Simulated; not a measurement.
# Where the states of SnSeS trilayer lie

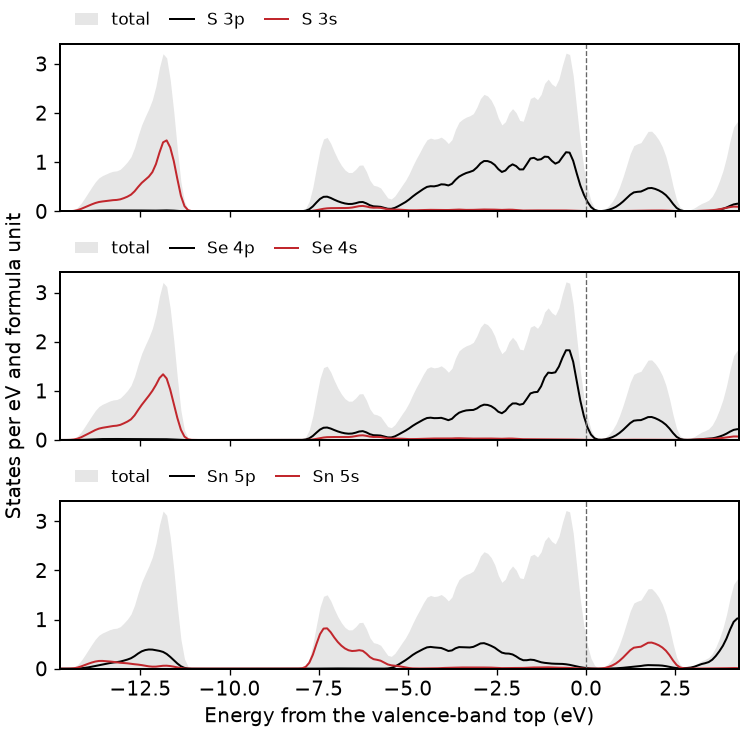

SnSeS trilayer, a = 3.760 Å in the plane. A PBEsol calculation by the program (a plane-wave cutoff of 420 eV and 12 × 12 × 1 k-points). The curves are smoothed (Gaussian, σ = 0.12 eV). Zero is the top of the valence band.

At the top of the valence band, within 1 eV of its edge, the states are a mix of Se 4p (56 %) and S 3p (38 %). A gap of 0.7 eV follows; the lowest empty states (up to 1.5 eV above the edge) are a mix of Sn 5s (32 %), S 3p (29 %) and Se 4p (29 %). Two groups of filled states stand apart in the plot, 3.6 eV from each other: 12 electrons per formula unit between −7.8 and 0.0 eV (S 3p and Se 4p lead) and 4 electrons per formula unit between −14.2 and −11.4 eV (Se 4s and S 3s lead). The tallest filled peak in the plot stands near −0.6 eV and is a mix of Se 4p (57 %) and S 3p (37 %).

PBEsol as a rule gives too small a gap. The run has no spin–orbit coupling, which matters for Se and Sn.

Measured cost: 43 s on 4 threads of AMD EPYC 7B13 (Zen 3), shared host (SCF, states at listed k-points, fields at the nuclei and DOS, PBEsol, SnSeS, 9 atoms, k-mesh 12×12×1, cutoff 420 eV).
